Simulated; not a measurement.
## MgB2C2 (Pnnm): V_C-H, q = +3

One charge state (+3) of a complex in MgB2C2 (Pnnm), run in a cell of 80 host atoms with 1 C taken out and 1 H put in.

Calculated with an electronic-structure code; plane-wave PAW DFT, PBEsol; relaxation and single points of a defect supercell at fixed charge in a uniform background.

### 1. The starting structure

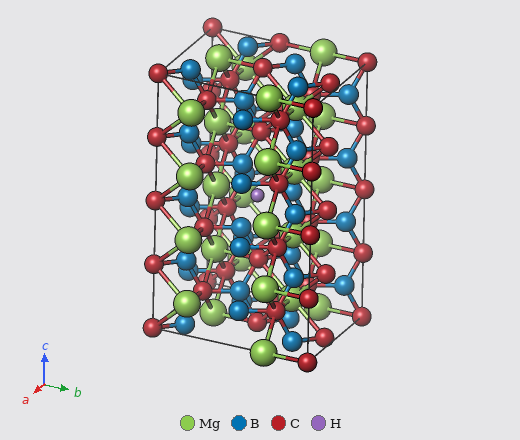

The cell as given, slightly off an axis (magnesium green, boron blue, carbon red, hydrogen purple). Some periodic images of atoms are drawn too.

The cell holds 80 atoms: 16 Mg, 32 B, 31 C and 1 H. Cell: a = 8.529 Å, b = 8.529 Å, c = 11.064 Å, α = 90.0°, β = 90.0°, γ = 65.6°. It derives from MgB2C2 (space group Pnnm). Nearest the centre at fractional (0.497, 0.283, 0.625): H80 at 0.13 Å, B45 at 1.57 Å, B71 at 1.59 Å, B52 at 1.59 Å, Mg63 at 2.32 Å, Mg44 at 2.32 Å, Mg42 at 2.40 Å, C76 at 2.72 Å. The cell carries charge +3.

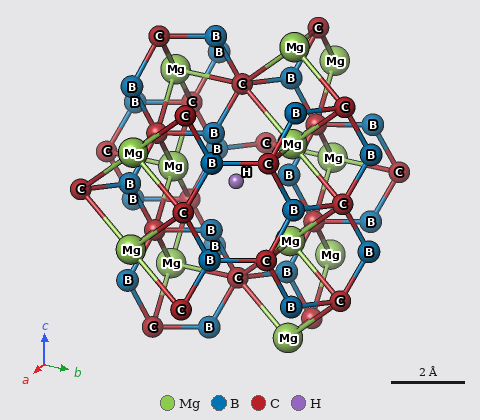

The atoms within 5 Å of the centre.

Coordinates:

```xyz
80
Lattice="4.6170 7.1710 0.0000 -4.6170 7.1710 0.0000 0.0000 0.0000 11.0636" Properties=species:S:1:pos:R:3 pbc="T T T"
Mg   -2.3085    3.5855    1.3829
Mg    2.3085    3.5855    1.3829
Mg    0.0000    0.0000    0.0000
Mg    0.0000    7.1710    0.0000
B    -0.5350    5.2320    1.3829
B    -0.5350   12.4030    1.3829
B     0.5350    1.9390    1.3829
B     0.5350    9.1100    1.3829
B    -1.7735    8.8175    0.0000
B     2.8435    8.8175    0.0000
B    -2.8435    5.5245    0.0000
B     1.7735    5.5245    0.0000
C    -0.9958    1.5835    1.3829
C    -0.9958    8.7545    1.3829
C     0.9958    5.5875    1.3829
C     0.9958   12.7585    1.3829
C    -1.3128    5.1690    0.0000
C     3.3043    5.1690    0.0000
C    -3.3043    9.1730    0.0000
C     1.3128    9.1730    0.0000
Mg   -2.3085    3.5855    4.1488
Mg    2.3085    3.5855    4.1488
Mg    0.0000    0.0000    2.7659
Mg    0.0000    7.1710    2.7659
B    -0.5350    5.2320    4.1488
B    -0.5350   12.4030    4.1488
B     0.5350    1.9390    4.1488
B     0.5350    9.1100    4.1488
B    -1.7735    8.8175    2.7659
B     2.8435    8.8175    2.7659
B    -2.8435    5.5245    2.7659
B     1.7735    5.5245    2.7659
C    -0.9958    1.5835    4.1488
C    -0.9958    8.7545    4.1488
C     0.9958    5.5875    4.1488
C     0.9958   12.7585    4.1488
C    -1.3128    5.1690    2.7659
C     3.3043    5.1690    2.7659
C    -3.3043    9.1730    2.7659
C     1.3128    9.1730    2.7659
Mg   -2.3085    3.5855    6.9147
Mg    2.3085    3.5855    6.9147
Mg    0.0000    0.0000    5.5318
Mg    0.0000    7.1710    5.5318
B    -0.5350    5.2320    6.9147
B    -0.5350   12.4030    6.9147
B     0.5350    1.9390    6.9147
B     0.5350    9.1100    6.9147
B    -1.7735    8.8175    5.5318
B     2.8435    8.8175    5.5318
B    -2.8435    5.5245    5.5318
B     1.7735    5.5245    5.5318
C    -0.9958    1.5835    6.9147
C    -0.9958    8.7545    6.9147
C     0.9958   12.7585    6.9147
C    -1.3128    5.1690    5.5318
C     3.3043    5.1690    5.5318
C    -3.3043    9.1730    5.5318
C     1.3128    9.1730    5.5318
Mg   -2.3085    3.5855    9.6806
Mg    2.3085    3.5855    9.6806
Mg    0.0000    0.0000    8.2977
Mg    0.0000    7.1710    8.2977
B    -0.5350    5.2320    9.6806
B    -0.5350   12.4030    9.6806
B     0.5350    1.9390    9.6806
B     0.5350    9.1100    9.6806
B    -1.7735    8.8175    8.2977
B     2.8435    8.8175    8.2977
B    -2.8435    5.5245    8.2977
B     1.7735    5.5245    8.2977
C    -0.9958    1.5835    9.6806
C    -0.9958    8.7545    9.6806
C     0.9958    5.5875    9.6806
C     0.9958   12.7585    9.6806
C    -1.3128    5.1690    8.2977
C     3.3043    5.1690    8.2977
C    -3.3043    9.1730    8.2977
C     1.3128    9.1730    8.2977
H     1.1176    5.6208    6.9147
```

Known beforehand: the electronic dielectric constant, (10.49, 6.47, 9.37), and the static one, (15.98, 10.31, 13.23), computed on the host (DFPT, PBEsol).

The cell's shortest repeat is 8.5 Å.

The run is spin-polarised, with the moment locked to 2 μB.

### 2. Geometry, PBEsol

The atoms start from small random displacements, which break the site symmetry. Forces are taken at the zone centre alone. The cell holds 3 electrons fewer than the neutral one, with a uniform background that keeps it neutral on the whole. The moment is locked at 2 μB to get this spin state; other moments, where tried, are runs of their own.

The input, qp3_M2.relax/input.yaml:

```yaml
crystal:
  lattice:
    - [4.61704896, 7.1710112, 0.0]
    - [-4.61704896, 7.1710112, 0.0]
    - [0.0, 0.0, 2.76589616]
  atoms:
    - { symbol: Mg, position: [0.0, 0.5, 0.5] }
    - { symbol: Mg, position: [0.5, 0.0, 0.5] }
    - { symbol: Mg, position: [0.0, 0.0, 0.0] }
    - { symbol: Mg, position: [0.5, 0.5, 0.0] }
    - { symbol: B, position: [0.30686491, 0.42274145, 0.5] }
    - { symbol: B, position: [0.80686491, 0.92274145, 0.5] }
    - { symbol: B, position: [0.19313509, 0.07725855, 0.5] }
    - { symbol: B, position: [0.69313509, 0.57725855, 0.5] }
    - { symbol: B, position: [0.42274145, 0.80686491, 0.0] }
    - { symbol: B, position: [0.92274145, 0.30686491, 0.0] }
    - { symbol: B, position: [0.07725855, 0.69313509, 0.0] }
    - { symbol: B, position: [0.57725855, 0.19313509, 0.0] }
    - { symbol: C, position: [0.00257364, 0.21824658, 0.5] }
    - { symbol: C, position: [0.50257364, 0.71824658, 0.5] }
    - { symbol: C, position: [0.49742636, 0.28175342, 0.5] }
    - { symbol: C, position: [0.99742636, 0.78175342, 0.5] }
    - { symbol: C, position: [0.21824658, 0.50257364, 0.0] }
    - { symbol: C, position: [0.71824658, 0.00257364, 0.0] }
    - { symbol: C, position: [0.28175342, 0.99742636, 0.0] }
    - { symbol: C, position: [0.78175342, 0.49742636, 0.0] }
  supercell: [1, 1, 4]
  defects:
    - { vacancy: 54 }
    - { interstitial: { symbol: H, position: [0.512938, 0.270882, 0.625] } }
total_charge: 3
basis:
  ecutwfc: 420
  xc_grid: 2
hamiltonian:
  xc: pbesol
kpoints:
  mp_grid: { grid: [1, 1, 1] }
magnetization:
  spin_polarized: true
  initial_magnetization: 2
  spin_locking: { lock_magnetization: hard }
scf:
  occupations: { method: fixed }
  max_iter: 80
output:
  forces: true
  charged_corrections:
    epsilon: [10.49, 6.47, 9.37]
    static_epsilon: [15.98, 10.31, 13.23]
    defect_position: [0.497092, 0.282568, 0.625]
relax:
  f_tol: 0.02
  max_steps: 80
  random_displacement: { seed: 5006 }
checkpoint:
  write: "../qp3_M2.relax.run"
  compress: false
  write_wavefunctions: true
  write_every: 100000
```

Command:

```bash
$ dft run input.yaml --threads 4 --pin off --max-ram 6594MiB --backend cpu --events-out ev --progress --plain --runs-dir out
```

Numbers of over 12 decimals in the logs are rounded to 6 here.

What it wrote:

```text
[... repeated set-up lines and file paths are left out, and long positions are rounded to six places ...]
Engine: dft, x86_64-unknown-linux-gnu
Pseudopotentials: kind: paw
Pseudopotential: Mg, paw, valence charge 10, recommended cutoff 420 eV (normal), Mg.paw
Pseudopotential: B, paw, valence charge 3, recommended cutoff 420 eV (normal), B.paw
Pseudopotential: C, paw, valence charge 4, recommended cutoff 420 eV (normal), C.paw
Pseudopotential: H, paw, valence charge 1, recommended cutoff 420 eV (normal), H.paw
Functional definition: PBEsol
  exchange = pbesol_x
  correlation = pbesol_c
Crystal: 80 atoms, lattice volume = 732.606 Å³
Basis set: ecut = 420 eV, 14317 PW (Γ), exchange–correlation on 120×120×150 points (8 copies of the dense FFT grid, shifted against one another)
Bands: 270, of which v1, the nominal top of the filled ones, is band 189 counted from 1 (188 counted from 0)
Symmetry: 1 space group operations
k-points: 1
Non-local potential: Mg, projectors of the file, l = 0: 3, l = 1: 2, l = 2: 1
Non-local potential: B, projectors of the file, l = 0: 2, l = 1: 2, l = 2: 1
Non-local potential: C, projectors of the file, l = 0: 2, l = 1: 2, l = 2: 1
Non-local potential: H, projectors of the file, l = 0: 2, l = 1: 1
PAW form: soft (Blöchl's): semilocal exchange-correlation on the pseudo side does not see the compensation charge
PAW frozen core: Mg, regenerated for the run's functional, and the local potential with it (the file was generated under x = pbe(κ = 0.804, μ = 0.219515), c = pbe(β = 0.066725))
PAW frozen core: B, regenerated for the run's functional, and the local potential with it (the file was generated under x = pbe(κ = 0.804, μ = 0.219515), c = pbe(β = 0.066725))
PAW frozen core: C, regenerated for the run's functional, and the local potential with it (the file was generated under x = pbe(κ = 0.804, μ = 0.219515), c = pbe(β = 0.066725))
PAW one-centre angular grid: Mg, 110 points (default); XC on 64 Gauss nodes
PAW one-centre angular grid: B, 110 points (default); XC on 64 Gauss nodes
PAW one-centre angular grid: C, 110 points (default); XC on 64 Gauss nodes
PAW one-centre angular grid: H, 110 points (default); XC on 64 Gauss nodes
Initial density: superposition of atomic densities (chi_scale 0.1, normalization cell, long waves kept (reshape's long-wave potential 0.11 eV rms))
Starting moments: Σ|m| = 2 μB on 80 of 80 sites
Initial wavefunctions: pseudopotential atomic-orbital guess
Functional: x = pbesol(κ = 0.804, μ = 0.123457), c = pbesol(β = 0.046)
SCF iter   1: F=—  HF=-43205.386167 eV  |F-HF|=—  |Δ(HF+E_count)|=         —  Δρ=5.80e-2 (↑5.64e-2 ↓5.80e-2)  dr2=1.16e2  dr2_m=7.99e-2  M=2.000 μB ∫|m|=2.004 μB  β_m=0.30  ethr=3.10e-3  ⟨swp⟩=5.0  Hψ=1718  notcnv=0  defer=156
preconditioner: auto → Resta (q_TF=auto, 2.443 Å⁻¹)  ε∞=3.8  [insulator: Δε(μ)=0.041 eV  Ē_g=13.016 eV  n_scr=190 (ndim 8)  ℏωp=21.7 eV  f_vac=0.000  ε∞_Penn≈3.8]
spin=Collinear: Resta preconditioning applied to the charge; magnetization (m = ρ↑ − ρ↓) channel mixes plain (no charge-response kernel on spin).
SCF iter   2: F=—  HF=-43183.131619 eV  |F-HF|=—  |Δ(HF+E_count)|=    2.23e1  Δρ=3.63e-2 (↑3.59e-2 ↓3.63e-2)  dr2=4.44e1  dr2_m=4.45e-2  M=2.000 μB ∫|m|=2.012 μB  β_m=0.53  ethr=3.10e-3  ⟨swp⟩=2.0  Hψ=809  notcnv=0  defer=151
SCF iter   3: F=—  HF=-43168.606835 eV  |F-HF|=—  |Δ(HF+E_count)|=    1.45e1  Δρ=8.57e-3 (↑8.15e-3 ↓8.57e-3)  dr2=2.65e0  dr2_m=1.55e-2  M=2.000 μB ∫|m|=2.112 μB  β_m=0.62  ethr=3.10e-3  ⟨swp⟩=3.0  Hψ=915  notcnv=0  defer=156
SCF iter   4: F=—  HF=-43167.918943 eV  |F-HF|=—  |Δ(HF+E_count)|=   6.88e-1  Δρ=2.61e-3 (↑2.54e-3 ↓2.61e-3)  dr2=3.57e-1  dr2_m=2.70e-3  M=2.000 μB ∫|m|=2.137 μB  β_m=0.65  ethr=7.02e-4  ⟨swp⟩=2.0  Hψ=737  notcnv=0  defer=158
SCF iter   5: F=—  HF=-43167.873996 eV  |F-HF|=—  |Δ(HF+E_count)|=   4.49e-2  Δρ=1.12e-3 (↑1.11e-3 ↓1.12e-3)  dr2=5.42e-2  dr2_m=7.77e-4  M=2.000 μB ∫|m|=2.154 μB  β_m=0.78  ethr=9.44e-5  ⟨swp⟩=2.5  Hψ=607  notcnv=0  defer=158
SCF iter   6: F=—  HF=-43167.879659 eV  |F-HF|=—  |Δ(HF+E_count)|=   5.66e-3  Δρ=4.69e-4 (↑4.30e-4 ↓4.69e-4)  dr2=1.14e-2  dr2_m=1.14e-4  M=2.000 μB ∫|m|=2.161 μB  β_m=0.75  ethr=1.43e-5  ⟨swp⟩=3.0  Hψ=611  notcnv=0  defer=158
SCF iter   7: F=—  HF=-43167.879958 eV  |F-HF|=—  |Δ(HF+E_count)|=   2.99e-4  Δρ=1.58e-4 (↑1.53e-4 ↓1.58e-4)  dr2=1.06e-3  dr2_m=8.94e-6  M=2.000 μB ∫|m|=2.165 μB  β_m=0.81  ethr=3.03e-6  ⟨swp⟩=2.0  Hψ=589  notcnv=0  defer=158
SCF iter   8: F=—  HF=-43167.880624 eV  |F-HF|=—  |Δ(HF+E_count)|=   6.67e-4  Δρ=6.51e-5 (↑6.51e-5 ↓6.15e-5)  dr2=3.08e-4  dr2_m=1.77e-6  M=2.000 μB ∫|m|=2.165 μB  β_m=0.76  ethr=2.81e-7  ⟨swp⟩=2.0  Hψ=717  notcnv=0  defer=158
SCF iter   9: F=—  HF=-43167.880640 eV  |F-HF|=—  |Δ(HF+E_count)|=   1.55e-5  Δρ=2.00e-5 (↑1.82e-5 ↓2.00e-5)  dr2=1.84e-5  dr2_m=2.21e-7  M=2.000 μB ∫|m|=2.165 μB  β_m=0.77  ethr=8.15e-8  ⟨swp⟩=2.0  Hψ=575  notcnv=0  defer=158
SCF iter  10: F=—  HF=-43167.880645 eV  |F-HF|=—  |Δ(HF+E_count)|=   5.76e-6  Δρ=6.46e-6 (↑6.26e-6 ↓6.46e-6)  dr2=1.86e-6  dr2_m=3.85e-8  M=2.000 μB ∫|m|=2.165 μB  β_m=0.78  ethr=2.65e-9  ⟨swp⟩=3.5  Hψ=1207  notcnv=0
SCF iter  11: F=-43167.880646 eV  HF=-43167.880646 eV  |F-HF|=1.21e-7  |Δ(HF+E_count)|=   7.21e-7  Δρ=2.65e-6 (↑2.47e-6 ↓2.65e-6)  dr2=3.73e-7  dr2_m=5.39e-9  M=2.000 μB ∫|m|=2.165 μB  ethr=4.93e-10  ⟨swp⟩=3.0  Hψ=959  notcnv=0
SCF 1 converged in 11 iterations: F = -43167.880646 eV  dr2 = 3.73e-7
  greatest PAW one-centre occupation: 1.000 electrons in one spin orbital (limit 2), on the Mg atom at site 43 (counted from 0), in its partial waves of l = 0
relax step   1: F+E_penalty+E_count = -43167.88064607 eV  Δ(F+E_penalty+E_count) = +0.000e0 eV  max|allowed force component| = 3.885e0 eV/Å  Δτ_max = 0.0000 Å  (11 SCF iters, dr2 threshold 1.00e-5 eV, accepted)
[... the SCF cycles and remarks between the steps are left out from here to the last step ...]
relax step   2: F+E_penalty+E_count = -43173.16078742 eV  Δ(F+E_penalty+E_count) = -5.280e0 eV  max|allowed force component| = 2.157e0 eV/Å  Δτ_max = 0.1409 Å  (7 SCF iters, dr2 threshold 1.00e-4 eV, accepted)
relax step   3: F+E_penalty+E_count = -43174.65128352 eV  Δ(F+E_penalty+E_count) = -1.490e0 eV  max|allowed force component| = 8.616e-1 eV/Å  Δτ_max = 0.1187 Å  (7 SCF iters, dr2 threshold 1.00e-4 eV, accepted)
relax step   4: F+E_penalty+E_count = -43174.79140218 eV  Δ(F+E_penalty+E_count) = -1.401e-1 eV  max|allowed force component| = 7.011e-1 eV/Å  Δτ_max = 0.2000 Å  (6 SCF iters, dr2 threshold 1.00e-4 eV, accepted)
relax step   5: F+E_penalty+E_count = -43174.86916428 eV  Δ(F+E_penalty+E_count) = -7.776e-2 eV  max|allowed force component| = 3.979e-1 eV/Å  Δτ_max = 0.0745 Å  (5 SCF iters, dr2 threshold 7.84e-5 eV, accepted)
relax step   6: F+E_penalty+E_count = -43174.92983979 eV  Δ(F+E_penalty+E_count) = -6.068e-2 eV  max|allowed force component| = 5.136e-1 eV/Å  Δτ_max = 0.2000 Å  (6 SCF iters, dr2 threshold 5.10e-5 eV, accepted)
relax step   7: F+E_penalty+E_count = -43175.00691367 eV  Δ(F+E_penalty+E_count) = -7.707e-2 eV  max|allowed force component| = 4.970e-1 eV/Å  Δτ_max = 0.1950 Å  (5 SCF iters, dr2 threshold 8.50e-5 eV, accepted)
relax step   8: F+E_penalty+E_count = -43174.95360999 eV  Δ(F+E_penalty+E_count) = +5.330e-2 eV  max|allowed force component| = 5.359e-1 eV/Å  Δτ_max = 0.2000 Å  (5 SCF iters, dr2 threshold 1.00e-4 eV, rejected (line search))
relax step   9: F+E_penalty+E_count = -43175.03701340 eV  Δ(F+E_penalty+E_count) = -3.010e-2 eV  max|allowed force component| = 1.190e-1 eV/Å  Δτ_max = 0.0652 Å  (8 SCF iters, accepted)
relax step  10: F+E_penalty+E_count = -43175.03983281 eV  Δ(F+E_penalty+E_count) = -2.819e-3 eV  max|allowed force component| = 9.845e-2 eV/Å  Δτ_max = 0.0262 Å  (6 SCF iters, dr2 threshold 8.84e-7 eV, accepted)
relax step  11: F+E_penalty+E_count = -43175.04730994 eV  Δ(F+E_penalty+E_count) = -7.477e-3 eV  max|allowed force component| = 1.376e-1 eV/Å  Δτ_max = 0.0747 Å  (7 SCF iters, dr2 threshold 6.06e-7 eV, accepted)
relax step  12: F+E_penalty+E_count = -43175.05288305 eV  Δ(F+E_penalty+E_count) = -5.573e-3 eV  max|allowed force component| = 1.943e-1 eV/Å  Δτ_max = 0.0451 Å  (6 SCF iters, dr2 threshold 1.30e-5 eV, accepted)
relax step  13: F+E_penalty+E_count = -43175.06262855 eV  Δ(F+E_penalty+E_count) = -9.745e-3 eV  max|allowed force component| = 1.176e-1 eV/Å  Δτ_max = 0.0609 Å  (5 SCF iters, dr2 threshold 3.77e-5 eV, accepted)
relax step  14: F+E_penalty+E_count = -43174.97021129 eV  Δ(F+E_penalty+E_count) = +9.242e-2 eV  max|allowed force component| = 6.762e-1 eV/Å  Δτ_max = 0.1412 Å  (7 SCF iters, dr2 threshold 5.07e-6 eV, rejected (line search))
relax step  15: F+E_penalty+E_count = -43175.06884735 eV  Δ(F+E_penalty+E_count) = -6.219e-3 eV  max|allowed force component| = 6.389e-2 eV/Å  Δτ_max = 0.0689 Å  (8 SCF iters, accepted)
relax step  16: F+E_penalty+E_count = -43175.07012141 eV  Δ(F+E_penalty+E_count) = -1.274e-3 eV  max|allowed force component| = 3.720e-2 eV/Å  Δτ_max = 0.0154 Å  (6 SCF iters, dr2 threshold 1.20e-6 eV, accepted)
relax step  17: F+E_penalty+E_count = -43175.07059257 eV  Δ(F+E_penalty+E_count) = -4.712e-4 eV  max|allowed force component| = 1.206e-2 eV/Å  Δτ_max = 0.0108 Å  (6 SCF iters, dr2 threshold 4.08e-7 eV, accepted)
iter 1 solved again at ethr=3.19e-12 eV; its pass at ethr=3.10e-3 eV (dr2=1.21e-8 eV) is discarded
SCF iter   1: F=—  HF=-43175.070593 eV  |F-HF|=—  |Δ(HF+E_count)|=         —  Δρ=6.09e-7 (↑5.57e-7 ↓6.09e-7)  dr2=1.20e-8  dr2_m=5.16e-10  M=2.000 μB ∫|m|=2.156 μB  β_m=0.30  ethr=3.19e-12  ⟨swp⟩=1.0  Hψ=1228  notcnv=0  defer=150
SCF iter   2: F=-43175.070593 eV  HF=-43175.070593 eV  |F-HF|=2.39e-9  |Δ(HF+E_count)|=   1.22e-9  Δρ=4.46e-7 (↑4.19e-7 ↓4.46e-7)  dr2=5.78e-9  dr2_m=3.36e-10  M=2.000 μB ∫|m|=2.156 μB  ethr=3.18e-12  ⟨swp⟩=2.0  Hψ=926  notcnv=0
SCF 18 converged in 2 iterations: F = -43175.070593 eV  dr2 = 5.78e-9
relax step  18: F+E_penalty+E_count = -43175.07059257 eV  Δ(F+E_penalty+E_count) = -3.129e-9 eV  max|allowed force component| = 1.205e-2 eV/Å  Δτ_max = 0.0000 Å  (2 SCF iters, accepted)
NSCF: frozen V_eff on 1 k-points
the band table was solved once a step of the walk had ended and its energy, with any forces and stress, was formed, with the checks that follow a solve (2585 applications of the Hamiltonian). They found nothing against the state; [...]
SCF converged after 2 iterations
Magnetization: 2.0000 μB (190.0000 up, 188.0000 down)
Absolute magnetization: 2.1599 μB (∫|ρ↑−ρ↓|, with the PAW one-centre terms)
Spin contamination: 0.0032 ħ² per cell (⟨S²⟩ above its minimum at these occupations)
Per-site moments (μB) at R_I (Å): [(0.0002528, 0.947606), (-0.000449691, 0.951376), (0.000709233, 0.948777), [... 77 left out ...]
Free energy (F): -43175.070593 eV
Harris-Foulkes:  -43175.070593 eV  (|F-HF|=2.39e-9)
Internal energy: -43175.070593 eV  (E = F + TS)
E sigma→0 (E₀):  -43175.070593 eV
Fermi energy:    8.117899 (↑ 8.394328, ↓ 7.563073) eV
--- Per-component energies (eV) ---
  E_band       = -4918.274548
  E_kinetic    = 5563.322648
  E_local      = -30323.461584  (includes V_loc(G=0)·N_el)
  E_nonlocal   = 2744.320029
  E_hartree    = 10728.905159
  E_xc         = -2964.865639
  E_vxc        = -3658.837187  (∫ρ·V_xc dr)
  E_paw        = -9857.742459  (= ΣΔE_a)
  E_vpaw       = -701.426473  (= ΣTr[D̂ρ^β])
  E_aug_tail   = -0.001051  (compensation charges beyond the density's cutoff)
  E_ewald      = -19067.614358
  E_core_change = 2.066662  (= ΣΔE_core)
  E_smearing   = -0.000000  (= −TS)
  E_closure    = -0.000000  (closes the sum)
  E_deformation_potential = 49.430011  (in the stress; not in F)
  Σ components = -43175.070593   (vs F -43175.070593, Δ=0.00e0)
--- Forces (eV/Å), atoms counted from 1 ---
  atom   1  Mg     0.00153812     0.00076588    -0.00073005
  atom   2  Mg    -0.00116815    -0.00080937    -0.00021895
  [... 39 atoms left out ...]
  atom  42  Mg    -0.00550565     0.00709559     0.00268731
  [... 1 atom left out ...]
  atom  44  Mg     0.00018807    -0.00220343     0.00147570
  atom  45  B      0.01181486    -0.00026226     0.00840681
  [... 6 atoms left out ...]
  atom  52  B      0.01009879    -0.00233699    -0.00699950
  [... 3 atoms left out ...]
  atom  56  C     -0.00886650    -0.00019204    -0.01205259
  [... 6 atoms left out ...]
  atom  63  Mg    -0.00516511     0.00067195     0.00119110
  [... 7 atoms left out ...]
  atom  71  B     -0.00201048     0.00251155    -0.00417381
  [... 4 atoms left out ...]
  atom  76  C     -0.00691652    -0.00041857     0.00477929
  atom  77  C      0.00017497     0.00103710     0.00876937
  [... 2 atoms left out ...]
  atom  80  H     -0.00106864    -0.00107340    -0.00258212
  max |Σ_I F_I| component: 2.56e-5 eV/Å
--- Charged-cell corrections in eV (Makov–Payne, q = +3.000 e, ε = [15.980, 10.310, 13.230]) ---
  F (periodic)     = -43175.070593  (uncorrected; the corrections below are reported, never added to it)
  E_corr1          = +1.536103  (monopole, q²α_M/2ε̄L, of the cell on which ε is isotropic)
  F Makov-Payne    = -43173.534490  (F + E_corr1; no measured alignment; for a localised charge, not one spread in a band: unchecked)
  no potential alignment in this run, which stands beside a crystal: run the host's input off dft write-host-input, and read the two finished runs by dft place-levels (neither reads a slab, a wire or a sheet, whose cell leaves a vacuum)
--- Band table (eV) ---
  k-point 0 ↑: bands = ["-66.8751", "-66.8182", "-66.8175", "-66.7503", [... 262 left out ...] "17.1249", "17.2051", "17.3414", "17.3535"]
  k-point 0 ↓: bands = ["-66.8702", "-66.8179", "-66.8173", "-66.7444", [... 262 left out ...] "17.1545", "17.2358", "17.3827", "17.3874"]
--- Relaxed structure (18 steps of the walk, 16 accepted, 0 SCFs on fresh bases) ---
  F+E_penalty+E_count = -43175.07059257 eV   max|allowed force component| = 1.205e-2 eV/Å
  atoms:
    - { symbol: Mg, position: [-0.000844, 0.500454, 0.124446] }
    - { symbol: Mg, position: [0.500506, -0.000626, 0.124160] }
    [... 39 atoms left out ...]
    - { symbol: Mg, position: [0.505386, -0.008434, 0.625193] }
    [... 1 atom left out ...]
    - { symbol: Mg, position: [0.495648, 0.505522, 0.498558] }
    - { symbol: B, position: [0.290127, 0.456311, 0.625155] }
    [... 6 atoms left out ...]
    - { symbol: B, position: [0.604174, 0.179246, 0.469614] }
    [... 3 atoms left out ...]
    - { symbol: C, position: [0.220059, 0.500713, 0.498202] }
    [... 6 atoms left out ...]
    - { symbol: Mg, position: [0.499509, 0.500298, 0.750753] }
    [... 7 atoms left out ...]
    - { symbol: B, position: [0.574727, 0.180272, 0.760337] }
    [... 4 atoms left out ...]
    - { symbol: C, position: [0.220664, 0.503818, 0.751232] }
    - { symbol: C, position: [0.718878, 3.504559726069667e-5, 0.750068] }
    [... 2 atoms left out ...]
    - { symbol: H, position: [0.483428, 0.243779, 0.662078] }
```

The job ended after 86 s (4 threads of Intel Xeon Platinum 8375C at 2.90GHz (Ice Lake), shared host; peak memory 1.5 GiB).

(Part 1 of 2 ends here.)

[Logs are printed without paths, hosts, clocks, repeated set-up lines and the standing remarks that a program may print on its own settings, such as how far it seeks lower states.]

[Hosts, paths, dates, database ids (printed as entryN), source tags and the programs' standing remarks are cut or masked in the printed files.]

[A defect's name tells the site on which it was built; relaxed atoms can leave that site.]

[For some hosts the program warned that the k-mesh of the response run may be too coarse for force constants and the static dielectric constant; such warnings are not shown here.]
